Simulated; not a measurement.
Single-point calculation of Nb4Pd

System: Nb4Pd (5 atoms in the cell).
Method: DFT r2SCAN, scalar-relativistic, plane waves, PAW, no spin polarisation.

The structure derives from a Materials Project entry. Figures and captions count atoms from 1; the log counts them from 0 in places.

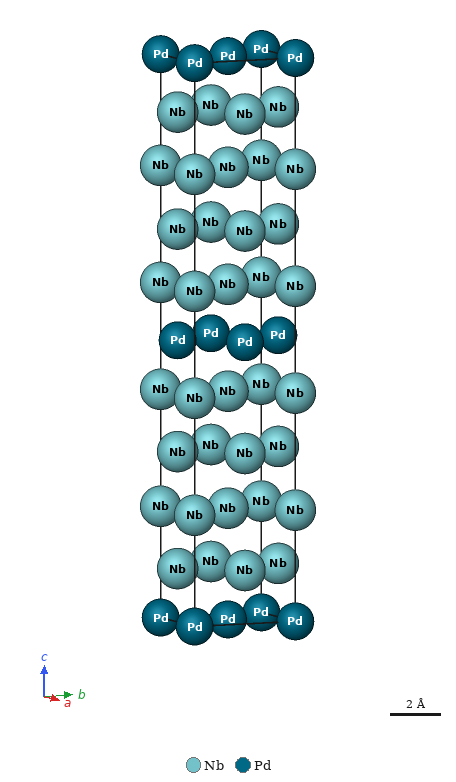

**Figure 1.** The structure (spheres-only view of the cell 4 times as large as that of the calculation, set on its symmetry axes, seen slightly off an axis).

**Results in brief**

```json
{"quantity": "outcome", "value": "converged"}
{"quantity": "space group (tolerance 0.01 Å)", "value": "Fmmm (69)"}
{"quantity": "electrons treated", "value": "70"}
{"quantity": "free energy", "value": "−25240.8661 eV"}
{"quantity": "Fermi energy", "value": "18.002 eV"}
{"quantity": "gap on the k-point mesh", "value": "none (metallic)"}
{"quantity": "pressure", "value": "−2.67 GPa"}
{"quantity": "largest force (length of the vector)", "value": "0.106 eV/Å"}
{"quantity": "hardware", "value": "1 thread of an Arm (aarch64) CPU, shared host"}
{"quantity": "wall time", "value": "23 s"}
{"quantity": "peak memory", "value": "0.65 GiB"}
```

**Input file**
```yaml
crystal:
  lattice:
    - [0.0, 2.22822411, 11.4926352]
    - [1.7133015, 0.0, 11.4926352]
    - [1.7133015, 2.22822411, 0.0]
  atoms:
    - { symbol: Nb, position: [0.40512314, 0.40512314, 0.59487686] }
    - { symbol: Nb, position: [0.80253474, 0.80253474, 0.19746526] }
    - { symbol: Nb, position: [0.19746526, 0.19746526, 0.80253474] }
    - { symbol: Nb, position: [0.59487686, 0.59487686, 0.40512314] }
    - { symbol: Pd, position: [0.0, 0.0, 0.0] }
basis:
  ecutwfc: 500
kpoints:
  mp_grid: { grid: [6, 6, 6] }
hamiltonian:
  xc: r2scan
scf:
  occupations: { method: gaussian, width: 0.1 }
output:
  forces: true
  stress: true
  eigenvalues: true
```

Command:
```bash
dft run input.yaml --threads 1 --pin off --max-ram 2560MiB --backend cpu --events-out ev --progress --plain --runs-dir out
```

**Log**
```
basis.fft_grid_basis auto: the FFT boxes are laid along the combinations [[1, -1, 0], [0, 1, 0], [0, 0, 1]] of the cell's own vectors, 2.811, 11.620 and 2.811 Å long. The dense box has 24×90×24 points. Along the cell's own vectors, as sized, it would have 90×90×24, 3.75 times as many. basis.fft_grid_basis: typed keeps the cell's own vectors: state it where this run's energies or levels are differenced outside the engine with another run's, or held beside a run that keeps those vectors.
Engine: dft, aarch64-unknown-linux-gnu
Pseudopotentials: kind: paw
Pseudopotential: Nb, paw, valence charge 13, recommended cutoff 500 eV (meta_gga), Nb.paw
Pseudopotential: Pd, paw, valence charge 18, recommended cutoff 500 eV (meta_gga), Pd.paw
Functional definition: r2SCAN
  parameter k0 = 0.174
  parameter k1 = 0.065
  parameter a1 = 4.9479
  exchange = r2scan_x(k0 = k0, k1 = k1, a1 = a1)
  correlation = r2scan_c
Crystal: 5 atoms, lattice volume = 87.749 Å³
Basis set: ecut = 500 eV, 2215 PW (Γ), FFT grids on a1−a2, a2, a3, exchange–correlation on 96×360×96 points (64 copies of the dense FFT grid, shifted against one another)
Bands: 42, of which v1, the nominal top of the filled ones, is band 35 counted from 1 (34 counted from 0)
Symmetry: 8 space group operations
Space group: Fmmm (ITA 69), of the structure as read, at distance tolerance 4.4e-5 Å
k-points: 46 of 216
Non-local potential: Nb, projectors of the file, l = 0: 3, l = 1: 2, l = 2: 2, l = 3: 1
Non-local potential: Pd, projectors of the file, l = 0: 2, l = 1: 2, l = 2: 2, l = 3: 1
PAW form: soft (Blöchl's): semilocal exchange-correlation on the pseudo side does not see the compensation charge
PAW frozen core: Nb, regenerated for the run's functional (the file was generated under x = pbe(κ = 0.804, μ = 0.2195149727645171), c = pbe(β = 0.06672455060314922))
PAW frozen core: Pd, regenerated for the run's functional (the file was generated under x = pbe(κ = 0.804, μ = 0.2195149727645171), c = pbe(β = 0.06672455060314922))
PAW one-centre angular grid: Nb, 590 points (default); XC on 160 Gauss nodes
PAW one-centre angular grid: Pd, 590 points (default); XC on 160 Gauss nodes
Initial density: superposition of atomic densities (neutral atoms: chi_scale 0, normalization atom), corrected by the library's trained network
Initial wavefunctions: pseudopotential atomic-orbital guess
Functional: x = r2scan, c = r2scan; τ floored in thin density (d = 2e-4 eV/Å³)
SCF iter   1: F=—  HF=-25240.975746 eV  |F-HF|=—  |Δ(HF+E_count)|=         —  Δρ=1.88e-2  dr2=3.41e0  dr2_τ=8.65e-2  ethr=1.77e-3  ⟨swp⟩=4.4  Hψ=6481  notcnv=0
preconditioner: auto → Kerker (q_TF=auto, 2.627 Å⁻¹)  [metal: Δε(μ)=0.006 eV  Ē_g=4.492 eV  σ=0.100 eV  W_gap=0.03  n_scr=24 (ndim 8)  ℏωp=21.7 eV  f_vac=0.000  D(μ)=5.00/eV (n_scr^D=52)]
SCF iter   2: F=—  HF=-25240.860323 eV  |F-HF|=—  |Δ(HF+E_count)|=   1.15e-1  Δρ=7.27e-3  dr2=1.67e-1  dr2_τ=2.77e-2  ethr=1.77e-3  ⟨swp⟩=1.8  Hψ=2397  notcnv=0  defer=46
SCF iter   3: F=—  HF=-25240.870709 eV  |F-HF|=—  |Δ(HF+E_count)|=   1.04e-2  Δρ=3.94e-3  dr2=7.02e-2  dr2_τ=1.50e-3  ethr=2.38e-4  ⟨swp⟩=1.0  Hψ=1847  notcnv=0  defer=85
SCF iter   4: F=—  HF=-25240.866842 eV  |F-HF|=—  |Δ(HF+E_count)|=   3.87e-3  Δρ=1.92e-3  dr2=1.91e-2  dr2_τ=6.45e-4  ethr=1.00e-4  ⟨swp⟩=2.1  Hψ=2180  notcnv=0  defer=85
SCF iter   5: F=—  HF=-25240.866148 eV  |F-HF|=—  |Δ(HF+E_count)|=   6.94e-4  Δρ=6.79e-4  dr2=1.10e-3  dr2_τ=2.72e-5  ethr=2.73e-5  ⟨swp⟩=1.1  Hψ=1852  notcnv=0  defer=85
SCF iter   6: F=—  HF=-25240.866135 eV  |F-HF|=—  |Δ(HF+E_count)|=   1.30e-5  Δρ=1.74e-4  dr2=2.82e-4  dr2_τ=5.17e-6  ethr=1.57e-6  ⟨swp⟩=2.0  Hψ=2465  notcnv=0  defer=85
SCF iter   7: F=—  HF=-25240.866131 eV  |F-HF|=—  |Δ(HF+E_count)|=   3.84e-6  Δρ=6.79e-5  dr2=3.21e-5  dr2_τ=8.44e-7  ethr=4.03e-7  ⟨swp⟩=1.4  Hψ=1883  notcnv=0  defer=85
SCF iter   8: F=—  HF=-25240.866135 eV  |F-HF|=—  |Δ(HF+E_count)|=   3.60e-6  Δρ=2.10e-5  dr2=1.00e-6  dr2_τ=2.56e-8  ethr=4.59e-8  ⟨swp⟩=1.1  Hψ=1905  notcnv=0  defer=85
SCF iter   9: F=-25240.866135 eV  HF=-25240.866135 eV  |F-HF|=1.98e-8  |Δ(HF+E_count)|=   5.10e-8  Δρ=4.73e-6  dr2=4.12e-8  dr2_τ=1.83e-9  ethr=1.43e-10  ⟨swp⟩=8.0  Hψ=7773  notcnv=0
SCF 1 converged in 9 iterations: F = -25240.866135 eV  dr2 = 4.12e-8
  greatest PAW one-centre occupation: 1.003 electrons in one spin orbital (limit 2), on the Pd atom at site 4 (counted from 0), in its partial waves of l = 0
SCF converged after 9 iterations
Free energy (F): -25240.866135 eV
Harris-Foulkes:  -25240.866135 eV  (|F-HF|=1.98e-8)
Internal energy: -25240.840150 eV  (E = F + TS)
E sigma→0 (E₀):  -25240.853143 eV
Entropy (-TS):   -0.025984 eV (-5.197 meV/atom)
Fermi energy:    18.002495 eV
--- Per-component energies (eV) ---
  E_band       = -502.485107
  E_kinetic    = 2089.800980
  E_local      = -5464.189052  (includes V_loc(G=0)·N_el)
  E_nonlocal   = 693.958923
  E_hartree    = 2030.434122
  E_xc         = -839.053771
  E_vxc        = -1180.157865  (∫ρ·V_xc dr)
  E_paw        = -16132.320883  (= ΣΔE_a)
  E_vpaw       = -779.869711  (= ΣTr[D̂ρ^β])
  E_aug_tail   = 0.000123  (compensation charges beyond the density's cutoff)
  E_vtau       = 77.093930  (kinetic-family band-sum trace: ∫τ·v_τ [+ j·A + Jᵃ·Aᵃ] dr)
  E_ewald      = -7618.248782
  E_core_change = -1.221809  (= ΣΔE_core)
  E_smearing   = -0.025984  (= −TS)
  E_closure    = 0.000000  (closes the sum)
  Σ components = -25240.866135   (vs F -25240.866135, Δ=0.00e0)
--- Forces (eV/Å), atoms counted from 1 ---
  atom   1  Nb     0.00000000    -0.00000000    -0.10636328
  atom   2  Nb     0.00000000    -0.00000000    -0.02278883
  atom   3  Nb     0.00000000     0.00000000     0.02278883
  atom   4  Nb     0.00000000     0.00000000     0.10636328
  atom   5  Pd     0.00000000     0.00000000     0.00000000
  max |Σ_I F_I| component: 0.00e0 eV/Å
--- Stress (GPa, compression-positive) ---
       -2.659985       0.000000      -0.000000
        0.000000      -2.322559      -0.000000
       -0.000000      -0.000000      -3.026677
  P = ⅓ Tr σ = -2.6697 GPa (-26.697 kbar)
--- Band table (eV; the first three rows and the last of 46) ---
  k-point 0: bands = ["-69.1208", "-38.3981", "-38.3972", "-38.0376", "-37.9404", "-34.1077", "-33.8946", "-33.8159", "-14.0810", "-13.9321", "-13.4343", "-13.2433", "-13.2330", "-12.9828", "-12.9526", "-12.9526", "-12.8724", "-12.7181", "-12.6130", "-12.5800", "11.2273", "12.6365", "13.0016", "13.1917", "13.5545", "14.1937", "15.0957", "15.8221", "15.8654", "15.9109", "16.3109", "16.4820", "16.8294", "17.5418", "17.9467", "18.4626", "19.0474", "19.2080", "19.3571", "19.9312", "21.2503", "21.3543"]
  k-point 1: bands = ["-69.1170", "-38.3586", "-38.3576", "-37.9963", "-37.9112", "-34.1038", "-33.9208", "-33.8353", "-13.9972", "-13.9018", "-13.5554", "-13.4656", "-13.3323", "-13.1101", "-13.0455", "-13.0417", "-12.9369", "-12.9345", "-12.6987", "-12.6403", "11.9771", "13.1443", "13.4374", "13.7535", "13.8691", "14.8791", "14.9792", "15.6183", "15.7176", "16.3166", "16.3924", "16.7530", "17.1780", "17.6388", "17.6660", "17.8125", "18.1229", "18.8688", "19.9621", "20.5325", "20.7032", "20.9382"]
  k-point 2: bands = ["-69.1092", "-38.2780", "-38.2775", "-37.9076", "-37.8574", "-34.0961", "-34.0005", "-33.8461", "-14.0639", "-14.0367", "-13.9175", "-13.8452", "-13.6188", "-13.4790", "-13.2131", "-13.1127", "-13.0425", "-12.9897", "-12.6915", "-12.6471", "12.9915", "13.3407", "13.8729", "14.3192", "14.7203", "15.1542", "15.1698", "15.6161", "16.0722", "16.3600", "16.6209", "16.7685", "17.0040", "17.3101", "17.7028", "18.0887", "18.2991", "19.9362", "20.8217", "21.0448", "21.2135", "21.3813"]
  k-point 45: bands = ["-69.1208", "-38.4001", "-38.3953", "-38.0377", "-37.9403", "-34.1077", "-33.8946", "-33.8159", "-14.0706", "-13.9478", "-13.4261", "-13.2408", "-13.2355", "-12.9857", "-12.9527", "-12.9524", "-12.8722", "-12.7182", "-12.6130", "-12.5800", "11.3894", "12.1428", "12.8352", "13.5542", "13.8935", "14.1309", "15.0981", "15.8562", "15.9109", "15.9621", "16.1290", "16.3901", "16.9678", "17.4882", "17.9045", "18.2833", "18.4806", "19.1125", "20.0058", "20.5183", "21.1902", "21.4742"]
```

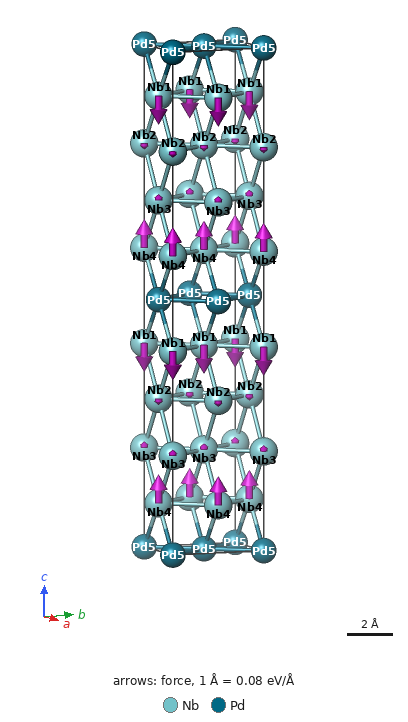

**Figure 2.** Forces on the atoms as pink arrows (ball-and-stick view of the cell 4 times as large as that of the calculation, set on its symmetry axes, seen slightly off an axis; atoms are numbered from 1 in the order of the input). The largest act on Nb1, Nb4 (0.11 eV/Å). The geometry is not a stationary point of this energy.
